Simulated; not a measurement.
## SiC (P6_3mc): P_Si, q = −1

Aim: the structure, spin and electronic states of P_Si in SiC (P6_3mc) with charge −1. The model is a cell of 108 host atoms with 1 Si taken out and 1 P put in.

Calculated with an electronic-structure code; plane-wave PAW DFT, r2SCAN; relaxation and single points of a defect supercell at fixed charge in a uniform background.

## Step 1: Starting point

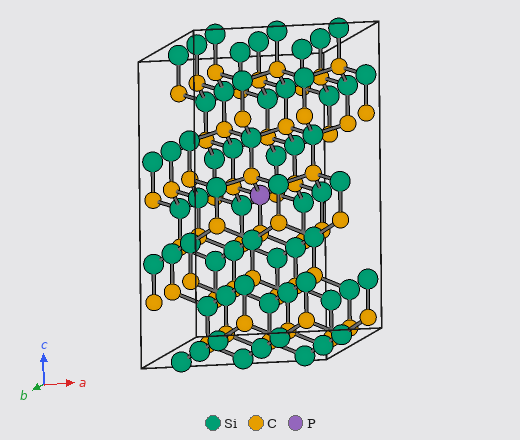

Start, viewed slightly off an axis; silicon teal, carbon orange, phosphorus purple. Some periodic images of atoms are drawn too.

The cell holds 108 atoms: 53 Si, 54 C and 1 P. Its edges and angles: a = 9.236 Å, b = 9.236 Å, c = 15.108 Å, α = 90.0°, β = 90.0°, γ = 120.0°. It derives from SiC (space group P6_3mc). Nearest the centre at fractional (0.667, 0.667, 0.500): P101 at 0.00 Å, C71 at 1.89 Å, C107 at 1.89 Å, C59 at 1.89 Å, C104 at 1.89 Å, Si77 at 3.08 Å, Si53 at 3.08 Å, Si5 at 3.08 Å. The cell carries charge −1.

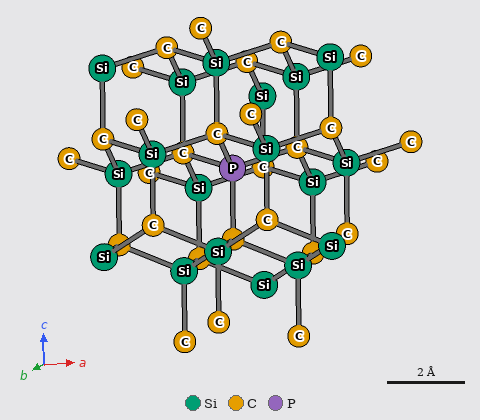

The atoms within 5 Å of the centre.

Known beforehand: the electronic dielectric constant, (7.09, 7.09, 7.35), and the static one, (10.43, 10.43, 10.95), computed on the host (DFPT, PBEsol, on the r2SCAN cell), and a cell off the functional's own equilibrium shifts the ionic part.

The cell's shortest repeat is 9.2 Å.

## Step 2: Geometry, r2SCAN

Each atom starts 0.05 Å or so off its site in a random direction: a symmetric start keeps its symmetry, and would miss off-centre moves and Jahn–Teller distortions. Forces are taken at one point at (¼, ¼, ¼). The cell holds 1 electron more than the neutral one, with a uniform background that keeps it neutral on the whole.

Contents of qm1.relax/input.yaml:

```yaml
crystal:
  lattice:
    - [3.07866498, 0.0, 0.0]
    - [-1.53933249, 2.66620208, 0.0]
    - [0.0, 0.0, 15.1078644]
  atoms:
    - { symbol: Si, position: [0.33333333, 0.66666667, 0.8329854] }
    - { symbol: Si, position: [0.66666667, 0.33333333, 0.3329854] }
    - { symbol: Si, position: [0.66666667, 0.33333333, 0.66650102] }
    - { symbol: Si, position: [0.33333333, 0.66666667, 0.16650102] }
    - { symbol: Si, position: [0.0, 0.0, 0.49972248] }
    - { symbol: Si, position: [0.0, 0.0, 0.99972248] }
    - { symbol: C, position: [0.0, 0.0, 0.87436694] }
    - { symbol: C, position: [0.0, 0.0, 0.37436694] }
    - { symbol: C, position: [0.33333333, 0.66666667, 0.70799668] }
    - { symbol: C, position: [0.66666667, 0.33333333, 0.20799668] }
    - { symbol: C, position: [0.66666667, 0.33333333, 0.54152848] }
    - { symbol: C, position: [0.33333333, 0.66666667, 0.04152848] }
  supercell: [3, 3, 1]
  defects: [{ substitution: { at: 100, symbol: P } }]
total_charge: -1
basis:
  ecutwfc: 500
  xc_grid: 2
hamiltonian:
  xc: r2scan
  pseudopotentials: { kind: paw, paw: { folder: soft_1 } }
kpoints:
  mp_grid: { grid: [1, 1, 1], shift: [0.25, 0.25, 0.25] }
scf:
  occupations: { method: fixed }
  max_iter: 60
output:
  forces: true
  charged_corrections:
    epsilon: [7.09, 7.09, 7.35]
    static_epsilon: [10.43, 10.43, 10.95]
relax:
  f_tol: 0.02
  max_steps: 80
  random_displacement: { amplitude: 0.05, seed: 7287 }
checkpoint:
  write: "../qm1.relax.run"
  compress: false
  write_wavefunctions: true
  write_every: 100000
```

Command:

```
> dft run input.yaml --threads 4 --pin off --max-ram 15073MiB --backend cpu --events-out ev --progress --plain --runs-dir out
```

Numbers of over 12 decimals in the logs are rounded to 6 here.

The log of the run:

```text
[... repeated set-up lines and file paths are left out, and long positions are rounded to six places ...]
Engine: dft, aarch64-unknown-linux-gnu
Pseudopotentials: kind: paw
Pseudopotential: Si, paw, valence charge 4, recommended cutoff 500 eV (meta_gga), soft_1/Si.paw
Pseudopotential: C, paw, valence charge 4, recommended cutoff 500 eV (meta_gga), soft_1/C.paw
Pseudopotential: P, paw, valence charge 5, recommended cutoff 500 eV (meta_gga), soft_1/P.paw
Functional definition: r2SCAN
  parameter k0 = 0.174
  parameter k1 = 0.065
  parameter a1 = 4.9479
  exchange = r2scan_x(k0 = k0, k1 = k1, a1 = a1)
  correlation = r2scan_c
Crystal: 108 atoms, lattice volume = 1116.095 Å³
Basis set: ecut = 500 eV, 28399 PW (Γ), exchange–correlation on 144×144×240 points (8 copies of the dense FFT grid, shifted against one another)
Bands: 325, of which v1, the nominal top of the filled ones, is band 217 counted from 1 (216 counted from 0)
Symmetry: 1 space group operations
k-points: 1
Non-local potential: Si, projectors of the file, l = 0: 2, l = 1: 2, l = 2: 1
Non-local potential: C, projectors of the file, l = 0: 2, l = 1: 2, l = 2: 1
Non-local potential: P, projectors of the file, l = 0: 2, l = 1: 2, l = 2: 1
PAW form: soft (Blöchl's): semilocal exchange-correlation on the pseudo side does not see the compensation charge
PAW frozen core: Si, regenerated for the run's functional (the file was generated under x = pbe(κ = 0.804, μ = 0.219515), c = pbe(β = 0.066725))
PAW frozen core: C, regenerated for the run's functional (the file was generated under x = pbe(κ = 0.804, μ = 0.219515), c = pbe(β = 0.066725))
PAW frozen core: P, regenerated for the run's functional (the file was generated under x = pbe(κ = 0.804, μ = 0.219515), c = pbe(β = 0.066725))
PAW one-centre angular grid: Si, 302 points (default); XC on 160 Gauss nodes
PAW one-centre angular grid: C, 302 points (default); XC on 219 of its mesh's 2255 points in the sphere
PAW one-centre angular grid: P, 302 points (default); XC on 160 Gauss nodes
Initial density: superposition of atomic densities (chi_scale 0.1, normalization cell, long waves kept (reshape's long-wave potential 0.13 eV rms))
Initial wavefunctions: pseudopotential atomic-orbital guess
Functional: x = r2scan, c = r2scan; τ floored in thin density (d = 2e-4 eV/Å³)
SCF iter   1: F=—  HF=-48295.394028 eV  |F-HF|=—  |Δ(HF+E_count)|=         —  Δρ=1.31e-1  dr2=2.39e2  dr2_τ=2.72e1  ethr=3.10e-3  ⟨swp⟩=5.0  Hψ=1114  notcnv=0  defer=104
preconditioner: auto → Resta (q_TF=auto, 2.331 Å⁻¹)  ε∞=3.9  [insulator: Δε(μ)=0.043 eV  Ē_g=13.663 eV  n_scr=244 (ndim 8)  ℏωp=23.2 eV  f_vac=0.000  ε∞_Penn≈3.9]
SCF iter   2: F=—  HF=-48236.798582 eV  |F-HF|=—  |Δ(HF+E_count)|=    5.86e1  Δρ=4.85e-2  dr2=2.65e1  dr2_τ=2.68e0  ethr=3.10e-3  ⟨swp⟩=3.0  Hψ=677  notcnv=0  defer=105
SCF iter   3: F=—  HF=-48238.470488 eV  |F-HF|=—  |Δ(HF+E_count)|=    1.67e0  Δρ=1.96e-2  dr2=9.19e0  dr2_τ=9.46e-2  ethr=3.10e-3  ⟨swp⟩=3.0  Hψ=505  notcnv=0  defer=104
SCF iter   4: F=—  HF=-48238.570605 eV  |F-HF|=—  |Δ(HF+E_count)|=   1.00e-1  Δρ=9.60e-3  dr2=3.74e0  dr2_τ=3.98e-2  ethr=2.12e-3  ⟨swp⟩=4.0  Hψ=646  notcnv=0  defer=104
SCF iter   5: F=—  HF=-48238.414512 eV  |F-HF|=—  |Δ(HF+E_count)|=   1.56e-1  Δρ=4.56e-3  dr2=1.54e0  dr2_τ=2.74e-3  ethr=8.62e-4  ⟨swp⟩=2.0  Hψ=224  notcnv=0  defer=106
SCF iter   6: F=—  HF=-48238.323305 eV  |F-HF|=—  |Δ(HF+E_count)|=   9.12e-2  Δρ=1.36e-3  dr2=4.13e-2  dr2_τ=3.83e-4  ethr=3.56e-4  ⟨swp⟩=3.0  Hψ=231  notcnv=0  defer=106
SCF iter   7: F=—  HF=-48238.330765 eV  |F-HF|=—  |Δ(HF+E_count)|=   7.46e-3  Δρ=9.97e-4  dr2=1.21e-1  dr2_τ=1.98e-4  ethr=9.52e-6  ⟨swp⟩=3.0  Hψ=450  notcnv=0  defer=106
SCF iter   8: F=—  HF=-48238.337737 eV  |F-HF|=—  |Δ(HF+E_count)|=   6.97e-3  Δρ=1.32e-3  dr2=1.96e-1  dr2_τ=4.11e-4  ethr=9.52e-6  ⟨swp⟩=4.0  Hψ=307  notcnv=0  defer=106
SCF iter   9: F=—  HF=-48238.331498 eV  |F-HF|=—  |Δ(HF+E_count)|=   6.24e-3  Δρ=8.61e-4  dr2=8.78e-2  dr2_τ=3.42e-5  ethr=9.52e-6  ⟨swp⟩=1.0  Hψ=221  notcnv=0  defer=106
SCF iter  10: F=—  HF=-48238.329064 eV  |F-HF|=—  |Δ(HF+E_count)|=   2.43e-3  Δρ=4.34e-4  dr2=2.38e-2  dr2_τ=2.20e-5  ethr=9.52e-6  ⟨swp⟩=2.0  Hψ=222  notcnv=0  defer=106
SCF iter  11: F=—  HF=-48238.328388 eV  |F-HF|=—  |Δ(HF+E_count)|=   6.76e-4  Δρ=4.36e-5  dr2=4.49e-5  dr2_τ=2.91e-6  ethr=5.49e-6  ⟨swp⟩=1.0  Hψ=221  notcnv=0  defer=105
SCF iter  12: F=—  HF=-48238.327944 eV  |F-HF|=—  |Δ(HF+E_count)|=   4.44e-4  Δρ=3.27e-5  dr2=2.31e-5  dr2_τ=9.17e-7  ethr=2.30e-9  ⟨swp⟩=6.0  Hψ=1268  notcnv=0
SCF iter  13: F=—  HF=-48238.327943 eV  |F-HF|=—  |Δ(HF+E_count)|=   1.07e-6  Δρ=1.99e-5  dr2=3.83e-5  dr2_τ=7.67e-8  ethr=5.32e-9  ⟨swp⟩=2.0  Hψ=384  notcnv=0  defer=105
SCF iter  14: F=-48238.327938 eV  HF=-48238.327942 eV  |F-HF|=4.10e-6  |Δ(HF+E_count)|=   8.50e-7  Δρ=7.37e-6  dr2=4.76e-6  dr2_τ=1.16e-8  ethr=2.30e-9  ⟨swp⟩=3.0  Hψ=931  notcnv=0
SCF 1 converged in 14 iterations: F = -48238.327938 eV  dr2 = 4.76e-6
  greatest PAW one-centre occupation: 0.746 electrons in one spin orbital (limit 2), on the P atom at site 100 (counted from 0), in its partial waves of l = 0
relax step   1: F+E_penalty+E_count = -48238.32793770 eV  Δ(F+E_penalty+E_count) = +0.000e0 eV  max|allowed force component| = 1.988e0 eV/Å  Δτ_max = 0.0000 Å  (14 SCF iters, dr2 threshold 1.00e-5 eV, accepted)
[... the SCF cycles and remarks between the steps are left out from here to the last step ...]
relax step   2: F+E_penalty+E_count = -48240.97228234 eV  Δ(F+E_penalty+E_count) = -2.644e0 eV  max|allowed force component| = 1.262e0 eV/Å  Δτ_max = 0.0784 Å  (6 SCF iters, dr2 threshold 1.00e-4 eV, accepted)
relax step   3: F+E_penalty+E_count = -48241.82490589 eV  Δ(F+E_penalty+E_count) = -8.526e-1 eV  max|allowed force component| = 1.909e-1 eV/Å  Δτ_max = 0.0497 Å  (6 SCF iters, dr2 threshold 9.95e-5 eV, accepted)
relax step   4: F+E_penalty+E_count = -48241.82482037 eV  Δ(F+E_penalty+E_count) = +8.552e-5 eV  max|allowed force component| = 3.400e-1 eV/Å  Δτ_max = 0.0449 Å  (7 SCF iters, dr2 threshold 2.28e-6 eV, rejected (line search))
relax step   5: F+E_penalty+E_count = -48241.82491193 eV  Δ(F+E_penalty+E_count) = -6.044e-6 eV  max|allowed force component| = 1.912e-1 eV/Å  Δτ_max = 0.0000 Å  (8 SCF iters, accepted)
relax step   6: F+E_penalty+E_count = -48241.82483449 eV  Δ(F+E_penalty+E_count) = +7.744e-5 eV  max|allowed force component| = 3.386e-1 eV/Å  Δτ_max = 0.0449 Å  (7 SCF iters, dr2 threshold 2.28e-6 eV, rejected (line search))
relax step   7: F+E_penalty+E_count = -48241.84680442 eV  Δ(F+E_penalty+E_count) = -2.189e-2 eV  max|allowed force component| = 8.687e-2 eV/Å  Δτ_max = 0.0190 Å  (7 SCF iters, accepted)
relax step   8: F+E_penalty+E_count = -48241.84925000 eV  Δ(F+E_penalty+E_count) = -2.446e-3 eV  max|allowed force component| = 8.560e-2 eV/Å  Δτ_max = 0.0074 Å  (6 SCF iters, dr2 threshold 1.56e-6 eV, accepted)
relax step   9: F+E_penalty+E_count = -48241.84402439 eV  Δ(F+E_penalty+E_count) = +5.226e-3 eV  max|allowed force component| = 8.975e-2 eV/Å  Δτ_max = 0.0227 Å  (6 SCF iters, dr2 threshold 1.51e-6 eV, rejected (line search))
SCF iter   1: F=—  HF=-48241.853477 eV  |F-HF|=—  |Δ(HF+E_count)|=         —  Δρ=1.17e-3  dr2=1.46e-2  dr2_τ=1.88e-2  ethr=3.52e-5  ⟨swp⟩=5.0  Hψ=622  notcnv=0  defer=106
SCF iter   2: F=—  HF=-48241.852464 eV  |F-HF|=—  |Δ(HF+E_count)|=   1.01e-3  Δρ=6.74e-4  dr2=4.54e-3  dr2_τ=2.38e-5  ethr=3.35e-6  ⟨swp⟩=2.0  Hψ=506  notcnv=0  defer=106
SCF iter   3: F=—  HF=-48241.851616 eV  |F-HF|=—  |Δ(HF+E_count)|=   8.48e-4  Δρ=9.74e-5  dr2=8.73e-4  dr2_τ=5.44e-6  ethr=1.05e-6  ⟨swp⟩=2.0  Hψ=428  notcnv=0  defer=106
SCF iter   4: F=—  HF=-48241.851534 eV  |F-HF|=—  |Δ(HF+E_count)|=   8.18e-5  Δρ=6.27e-5  dr2=7.70e-5  dr2_τ=9.66e-7  ethr=2.01e-7  ⟨swp⟩=2.0  Hψ=295  notcnv=0  defer=105
SCF iter   5: F=—  HF=-48241.851150 eV  |F-HF|=—  |Δ(HF+E_count)|=   3.84e-4  Δρ=1.88e-5  dr2=4.63e-6  dr2_τ=1.29e-7  ethr=1.78e-8  ⟨swp⟩=2.0  Hψ=346  notcnv=0  defer=105
SCF iter   6: F=—  HF=-48241.851151 eV  |F-HF|=—  |Δ(HF+E_count)|=   8.33e-7  Δρ=5.07e-6  dr2=3.98e-7  dr2_τ=1.29e-8  ethr=1.07e-9  ⟨swp⟩=3.0  Hψ=385  notcnv=0  defer=105
SCF iter   7: F=-48241.851151 eV  HF=-48241.851151 eV  |F-HF|=1.48e-9  |Δ(HF+E_count)|=   1.04e-8  Δρ=1.36e-6  dr2=1.47e-8  dr2_τ=3.81e-10  ethr=2.30e-11  ⟨swp⟩=4.0  Hψ=968  notcnv=0
SCF 10 converged in 7 iterations: F = -48241.851151 eV  dr2 = 1.47e-8
relax step  10: F+E_penalty+E_count = -48241.85115072 eV  Δ(F+E_penalty+E_count) = -1.901e-3 eV  max|allowed force component| = 9.169e-3 eV/Å  Δτ_max = 0.0084 Å  (7 SCF iters, accepted)
NSCF: frozen V_eff on 1 k-points
the band table was solved once a step of the walk had ended and its energy, with any forces and stress, was formed, with the checks that follow a solve (1749 applications of the Hamiltonian). They found nothing against the state; [...]
iter 1 solved again at ethr=3.41e-12 eV; its pass at ethr=3.10e-3 eV (dr2=1.48e-8 eV) is discarded
SCF iter   1: F=—  HF=-48241.851151 eV  |F-HF|=—  |Δ(HF+E_count)|=         —  Δρ=1.36e-6  dr2=1.48e-8  dr2_τ=3.82e-10  ethr=3.41e-12  ⟨swp⟩=1.0  Hψ=903  notcnv=0
SCF iter   2: F=-48241.851151 eV  HF=-48241.851151 eV  |F-HF|=1.35e-9  |Δ(HF+E_count)|=   2.18e-9  Δρ=8.03e-7  dr2=4.76e-9  dr2_τ=8.31e-11  ethr=3.40e-12  ⟨swp⟩=3.0  Hψ=671  notcnv=0
SCF 11 converged in 2 iterations: F = -48241.851151 eV  dr2 = 4.76e-9
NSCF: frozen V_eff on 1 k-points
the band table was solved once a step of the walk had ended and its energy, with any forces and stress, was formed, with the checks that follow a solve (1049 applications of the Hamiltonian). They found nothing against the state; [...]
SCF converged after 2 iterations
Free energy (F): -48241.851151 eV
Harris-Foulkes:  -48241.851151 eV  (|F-HF|=1.35e-9)
Internal energy: -48241.851151 eV  (E = F + TS)
E sigma→0 (E₀):  -48241.851151 eV
Fermi energy:    12.113619 eV
--- Per-component energies (eV) ---
  E_band       = 1372.926478
  E_kinetic    = 7251.355351
  E_local      = -5149.522548  (includes V_loc(G=0)·N_el)
  E_nonlocal   = 2389.041194
  E_hartree    = 1742.678092
  E_xc         = -5502.770835
  E_vxc        = -6391.199824  (∫ρ·V_xc dr)
  E_paw        = -33521.608944  (= ΣΔE_a)
  E_vpaw       = -510.296960  (= ΣTr[D̂ρ^β])
  E_aug_tail   = 0.000786  (compensation charges beyond the density's cutoff)
  E_vtau       = 298.192320  (kinetic-family band-sum trace: ∫τ·v_τ [+ j·A + Jᵃ·Aᵃ] dr)
  E_ewald      = -15445.544659
  E_core_change = -5.479586  (= ΣΔE_core)
  E_smearing   = -0.000000  (= −TS)
  E_closure    = 0.000000  (closes the sum)
  E_deformation_potential = -18.074093  (in the stress; not in F)
  Σ components = -48241.851151   (vs F -48241.851151, Δ=0.00e0)
--- Forces (eV/Å), atoms counted from 1 ---
  atom   1  Si     0.00059869    -0.00081204    -0.00170213
  atom   2  Si    -0.00183285    -0.00176024     0.00129295
  [... 2 atoms left out ...]
  atom   5  Si    -0.00060374    -0.00025035    -0.00390588
  [... 47 atoms left out ...]
  atom  53  Si    -0.00138145     0.00058030    -0.00172032
  [... 5 atoms left out ...]
  atom  59  C      0.00059020    -0.00107409    -0.00034772
  [... 5 atoms left out ...]
  atom  65  Si    -0.00299925    -0.00248045    -0.00141468
  [... 5 atoms left out ...]
  atom  71  C      0.00533971    -0.00457037    -0.00350119
  [... 5 atoms left out ...]
  atom  77  Si    -0.00039678     0.00175603    -0.00411099
  [... 11 atoms left out ...]
  atom  89  Si    -0.00176929     0.00227368    -0.00367843
  [... 11 atoms left out ...]
  atom 101  P     -0.00912025     0.00124713    -0.00321478
  [... 2 atoms left out ...]
  atom 104  C      0.00456860     0.00278520    -0.00441345
  [... 2 atoms left out ...]
  atom 107  C      0.00414172    -0.00030682    -0.00081630
  [... 1 atom left out ...]
  max |Σ_I F_I| component: 8.44e-2 eV/Å
--- Charged-cell corrections in eV (Makov–Payne, q = -1.000 e, ε = [10.430, 10.430, 10.950]) ---
  F (periodic)     = -48241.851151  (uncorrected; the corrections below are reported, never added to it)
  E_corr1          = +0.166523  (monopole, q²α_M/2ε̄L, of the cell on which ε is isotropic)
  F Makov-Payne    = -48241.684628  (F + E_corr1; no measured alignment; for a localised charge, not one spread in a band: unchecked)
  no potential alignment in this run, which stands beside a crystal: run the host's input off dft write-host-input, and read the two finished runs by dft place-levels (neither reads a slab, a wire or a sheet, whose cell leaves a vacuum)
--- Band table (eV) ---
  k-point 0: bands = ["-6.9808", "-6.3009", "-6.0924", "-5.9445", [... 317 left out ...] "18.0579", "18.1012", "18.1316", "18.1710"]
--- Relaxed structure (10 steps of the walk, 7 accepted, 0 SCFs on fresh bases) ---
  F+E_penalty+E_count = -48241.85115072 eV   max|allowed force component| = 9.169e-3 eV/Å
  atoms:
    - { symbol: Si, position: [0.110318, 0.218359, 0.832774] }
    - { symbol: Si, position: [0.224817, 0.116552, 0.332648] }
    [... 2 atoms left out ...]
    - { symbol: Si, position: [0.000731, 0.004278, 0.499164] }
    [... 47 atoms left out ...]
    - { symbol: Si, position: [0.332361, 0.335981, 0.499230] }
    [... 5 atoms left out ...]
    - { symbol: C, position: [0.559511, 0.452563, 0.540724] }
    [... 5 atoms left out ...]
    - { symbol: Si, position: [0.332310, 0.666969, 0.499285] }
    [... 5 atoms left out ...]
    - { symbol: C, position: [0.559024, 0.775639, 0.540583] }
    [... 5 atoms left out ...]
    - { symbol: Si, position: [0.669268, 0.003911, 0.499255] }
    [... 11 atoms left out ...]
    - { symbol: Si, position: [0.669415, 0.335662, 0.499596] }
    [... 11 atoms left out ...]
    - { symbol: P, position: [0.667605, 0.669635, 0.499869] }
    [... 2 atoms left out ...]
    - { symbol: C, position: [0.669558, 0.673540, 0.378547] }
    [... 2 atoms left out ...]
    - { symbol: C, position: [0.882793, 0.775592, 0.540446] }
    [... 1 atom left out ...]
```

The job ended after 4.3 min (4 threads of Arm Neoverse V2, shared host; peak memory 3 GiB).

The steps of the relaxation:

| step | energy less that of the first step (eV) | largest force component (eV/Å) |
| --- | --- | --- |
| 1 | 0.0000 | 1.9878 |
| 2 | -2.6443 | 1.2618 |
| 3 | -3.4970 | 0.1909 |
| 4 | -3.4969 | 0.3400 |
| 5 | -3.4970 | 0.1912 |
| 6 | -3.4969 | 0.3386 |
| 7 | -3.5189 | 0.0869 |
| 8 | -3.5213 | 0.0856 |
| 9 | -3.5161 | 0.0898 |
| 10 | -3.5232 | 0.0092 |

Relaxation steps 4, 6, 9 were tried and not accepted.

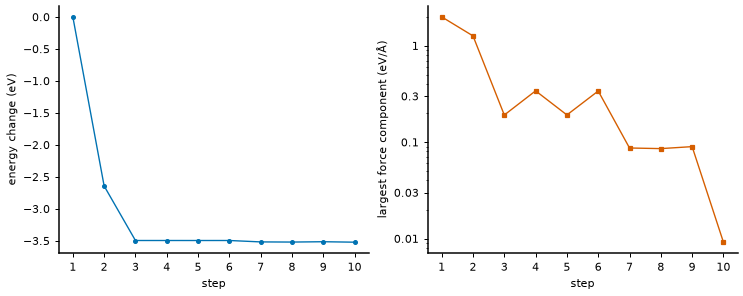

Energy and largest force along the relaxation.

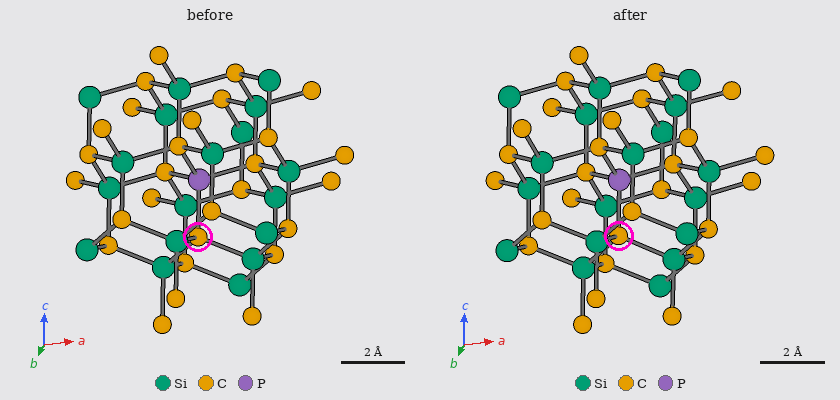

Before and after: the atoms that start within 5 Å of the centre. C104, which moves most, is ringed if it is among them.

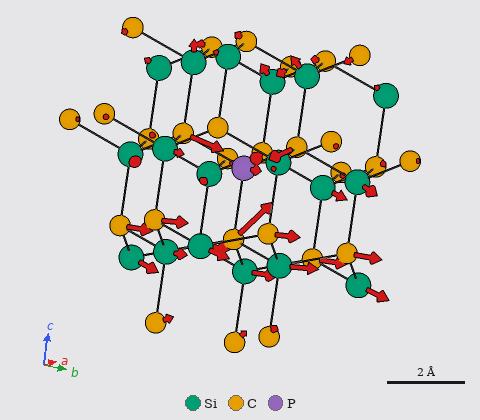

Displacements in the relaxation from the typed sites near the centre, exaggerated, the mean shift taken out; the longest in the cell stands for 0.08 Å.

The atoms that moved most (Å, from the sites as typed, ahead of the random displacement, the mean shift of all atoms taken out):

| atom | dx | dy | dz | length |
| --- | --- | --- | --- | --- |
| C104 | -0.009 | 0.051 | 0.062 | 0.081 |
| C59 | -0.005 | 0.061 | -0.013 | 0.063 |
| C107 | -0.050 | -0.021 | -0.018 | 0.057 |
| Si62 | -0.019 | 0.048 | 0.003 | 0.052 |
| C8 | -0.009 | 0.051 | 0.001 | 0.052 |
| C80 | -0.008 | 0.050 | 0.002 | 0.051 |
| Si98 | 0.005 | 0.049 | 0.004 | 0.049 |
| C56 | -0.012 | 0.048 | 0.001 | 0.049 |

The largest force component ends at 0.0092 eV/Å, within the tolerance of 0.02 eV/Å. The energy fell by 3.52 eV, counted from the randomly displaced start.

Neighbours of P101 at the end:

| atom | distance (Å) |
| --- | --- |
| C71 | 1.823 |
| C107 | 1.827 |
| C104 | 1.833 |
| C59 | 1.843 |
| Si63 | 3.076 |
| Si77 | 3.080 |
| Si50 | 3.080 |
| Si5 | 3.084 |
| Si65 | 3.085 |
| Si53 | 3.089 |
| Si99 | 3.089 |
| Si29 | 3.091 |
| Si89 | 3.093 |
| Si62 | 3.095 |
| Si98 | 3.096 |
| Si51 | 3.114 |

(Continued in part 2 of 2.)

[Logs are printed without paths, hosts, clocks, repeated set-up lines and the standing remarks that a program may print on its own settings, such as how far it seeks lower states.]

[Hosts, paths, dates, database ids (printed as entryN), source tags and the programs' standing remarks are cut or masked in the printed files.]

[A defect's name tells the site on which it was built; relaxed atoms can leave that site.]

[For some hosts the program warned that the k-mesh of the response run may be too coarse for force constants and the static dielectric constant; such warnings are not shown here.]
